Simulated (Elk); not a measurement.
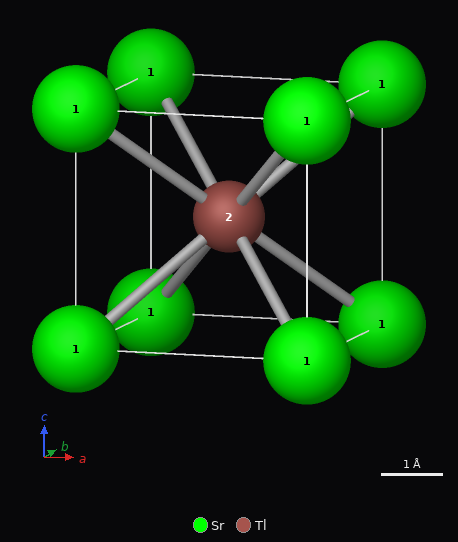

The input geometry (ball-and-stick view of the cell of the calculation, seen slightly off an axis; atoms are numbered from 1 in the order of the input).

## Run report: SrTl, single-point calculation

System: SrTl (Pm-3m, 2 atoms in the cell).
Method: DFT, LDA (Perdew-Wang), all-electron APW+lo, Dirac cores, scalar-relativistic bands; ground state, no spin polarisation (Elk 11.2.3 (patched build)).

The structure derives from an entry of the Crystallography Open Database.

Input file (elk.in):
```
tasks
  0

xctype
  3

rgkmax
  7.5

gmaxvr
  14.0

lmaxapw
  9

lmaxo
  7

lmaxi
  2

nrmtscf
  1.5

lradstp
  4

nempty
  5

epspot
  1e-06

epsengy
  0.0001

maxscl
  150

swidth
  0.001

sppath
  './'

avec
  7.61937573449 0.00000000000 0.00000000000
  0.00000000000 7.61937573449 0.00000000000
  0.00000000000 0.00000000000 7.61937573449

atoms
  2
  'Sr.in'
  1
  0.000000000000 0.000000000000 0.000000000000   0.000 0.000 0.000
  'Tl.in'
  1
  0.500000000000 0.500000000000 0.500000000000   0.000 0.000 0.000

ngridk
  8 8 8
```

Command:
```bash
OMP_NUM_THREADS=1 elk
```

Standard output:
```
┌─────────────────────────────────┐
│ Elk code version 11.2.3 started │
└─────────────────────────────────┘

┌──────────────────┐
│ Current task : 0 │
└──────────────────┘

┌──────────────────┐
│ Elk code stopped │
└──────────────────┘
```

INFO.OUT (set-up, first and last loops):
```
┌─────────────────────────┐
│ Elk code version 11.2.3 │
└─────────────────────────┘

All units are atomic (Hartree, Bohr, etc.)

┌─────────────────────────────────────────────────┐
│ Ground-state run starting from atomic densities │
└─────────────────────────────────────────────────┘

Lattice vectors :
   7.619375734       0.000000000       0.000000000
   0.000000000       7.619375734       0.000000000
   0.000000000       0.000000000       7.619375734

Reciprocal lattice vectors :
  0.8246325586       0.000000000       0.000000000
   0.000000000      0.8246325586       0.000000000
   0.000000000       0.000000000      0.8246325586

Unit cell volume      :    442.3419941
Brillouin zone volume :   0.5607656898

Muffin-tin inner radius fraction :   0.1000000000E-01

Nuclei treated as point charges

Species : 1 (Sr)
 parameters loaded from : Sr.in
 name : strontium
 nuclear charge    :   -38.00000000
 electronic charge :    38.00000000
 atomic mass :    159721.4892
 muffin-tin radius :    2.600000000
 number of radial points in muffin-tin :    897
 inner part over the whole radius :   0.9487765525E-02
 number on inner part of muffin-tin    :    641
 approximate nuclear radius :   0.8067967193E-04
 number of mesh points to nuclear radius :    326
 atomic positions (lattice), magnetic fields (Cartesian) :
  1 :   0.00000000  0.00000000  0.00000000    0.00000000  0.00000000  0.00000000

Species : 2 (Tl)
 parameters loaded from : Tl.in
 name : thallium
 nuclear charge    :   -81.00000000
 electronic charge :    81.00000000
 atomic mass :    372567.9643
 muffin-tin radius :    2.800000000
 number of radial points in muffin-tin :   1049
 inner part over the whole radius :   0.9388339057E-02
 number on inner part of muffin-tin    :    757
 approximate nuclear radius :   0.1043008296E-03
 number of mesh points to nuclear radius :    411
 atomic positions (lattice), magnetic fields (Cartesian) :
  1 :   0.50000000  0.50000000  0.50000000    0.00000000  0.00000000  0.00000000

Total number of atoms per unit cell :    2
Total muffin-tin volume :    165.5744992
 ratio of muffin-tin to unit cell volume :   0.3743133173

Spin treatment :
 spin-unpolarised

Number of Bravais lattice symmetries :   48
Number of crystal symmetries         :   48
Crystal has inversion symmetry
Real symmetric eigensolver will be used

k-point grid :      8     8     8
k-point offset :    0.000000000       0.000000000       0.000000000
k-point set is reduced with full crystal symmetry group
Total number of k-points :       35

Muffin-tin radius times maximum |G+k| :    7.500000000
 using average radius
Maximum |G+k| for APW functions       :    2.777777778
Maximum (1/2)|G+k|²                   :    3.858024691
Maximum |G| for potential and density :    14.00000000
Constant for pseudocharge density :   10
 order of it for each species :   17  17
 order of it for pair densities of each species (exact exchange by exxq0 0: 18) :   10  12
Radial integration step length :    4

G-vector grid sizes :     35    35    35
Number of G-vectors :    20377

Maximum angular momentum used for
 APW functions            :    9
 outer part of muffin-tin :    7
 inner part of muffin-tin :    2

Total nuclear charge    :   -119.0000000
Total core charge       :    90.00000000
Total valence charge    :    29.00000000
Total excess charge     :    0.000000000
Total electronic charge :    119.0000000

Effective Wigner radius, rₛ :   0.9609649190

Number of empty states         :     10
Total number of valence states :     25
Total number of core states    :     90

Third-order local-orbitals added for an l without core states : T
Total number of local-orbitals :     30

Exchange-correlation functional :      3     0     0
 Perdew-Wang/Ceperley-Alder, Phys. Rev. B 45, 13244 (1992)
 gradient requirement :    0
 local density approximation (LDA)

Smearing type :    3
 Fermi-Dirac
Smearing width :   0.1000000000E-02
Effective electronic temperature (K) :    315.7750248

Mixing type :    3
 Broyden mixing, J. Phys. A: Math. Gen. 17, L317 (1984)

Kohn-Sham potential initialised from atomic data

┌──────────────────────────────┐
│ Self-consistent loop started │
└──────────────────────────────┘

┌─────────────────┐
│ Loop number : 1 │
└─────────────────┘

Energies :
 Fermi                       :     0.99458254353619E-01
 sum of occupied eigenvalues :     -14398.675467956
 electron kinetic            :      26760.200119037
 core electron kinetic       :      26484.273524410
 Coulomb                     :     -49742.071777511
 Coulomb potential           :     -40535.666503056
 nuclear-nuclear             :     -1814.4061349638
 electron-nuclear            :     -55348.505153942
 Hartree                     :      7420.8395113941
 Madelung                    :     -29474.238525983
 xc potential                :     -623.20908393672
 exchange                    :     -460.19751947543
 correlation                 :     -11.976530573387
 electron entropic           :    -0.13680614203375E-03
 total energy                :     -23454.045845330

Charges :
 core                        :    90.00000000
 valence                     :    29.00000000
 interstitial                :    3.400813851
 muffin-tins (core leakage)
  species : 1 (Sr)
   atom 1                    :    35.98141443     (  0.2828881165E-04)
  species : 2 (Tl)
   atom 1                    :    79.61777172     (  0.3787239965E-04)
 total in muffin-tins        :    115.5991861
 total calculated charge     :    118.9998718
 total charge                :    119.0000000
 error                       :   0.1282143874E-03

[... loops left out ...]

┌──────────────────┐
│ Loop number : 16 │
└──────────────────┘

Energies :
 Fermi                       :     0.19019527469233
 sum of occupied eigenvalues :     -14393.015271198
 electron kinetic            :      26765.635090223
 core electron kinetic       :      26486.303585960
 Coulomb                     :     -49747.015474820
 Coulomb potential           :     -40531.710340005
 nuclear-nuclear             :     -1814.4061349638
 electron-nuclear            :     -55362.323802675
 Hartree                     :      7429.7144628189
 Madelung                    :     -29481.160304818
 xc potential                :     -626.94002141614
 exchange                    :     -460.41295942879
 correlation                 :     -11.981896539569
 electron entropic           :    -0.14013676800011E-03
 total energy                :     -23453.775380702

Charges :
 core                        :    90.00000000
 valence                     :    29.00000000
 interstitial                :    3.326429231
 muffin-tins (core leakage)
  species : 1 (Sr)
   atom 1                    :    35.96736980     (  0.2774022779E-04)
  species : 2 (Tl)
   atom 1                    :    79.70620097     (  0.3539604968E-04)
 total in muffin-tins        :    115.6735708
 total calculated charge     :    118.9998786
 total charge                :    119.0000000
 error                       :   0.1214124049E-03

┌──────────────────────────────┐
│ Self-consistent loop stopped │
└──────────────────────────────┘

Wrote STATE.OUT
```

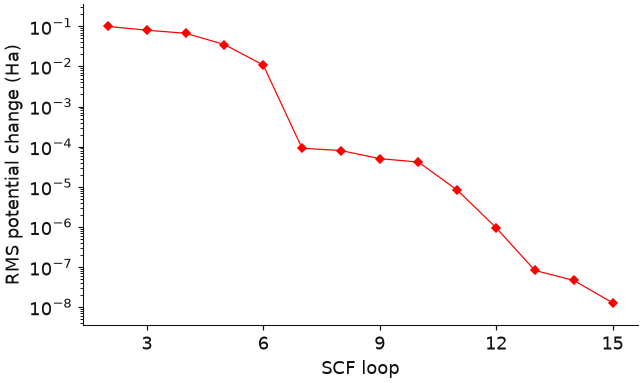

Convergence of the self-consistent field: RMS potential change against the SCF loop. The residual falls at every step.

Key numbers:

```tsv
quantity	value
outcome	converged
space group (tolerance 0.01 Å)	Pm-3m (221)
total energy	−23453.775381 hartree
Fermi energy	0.190195 hartree
hardware	1 thread of Arm Neoverse V2, 128 GiB of memory available, shared host
wall time	14 s
peak memory	0.08 GiB
```

Notes:

Spin–orbit coupling is left out, which matters for Tl.
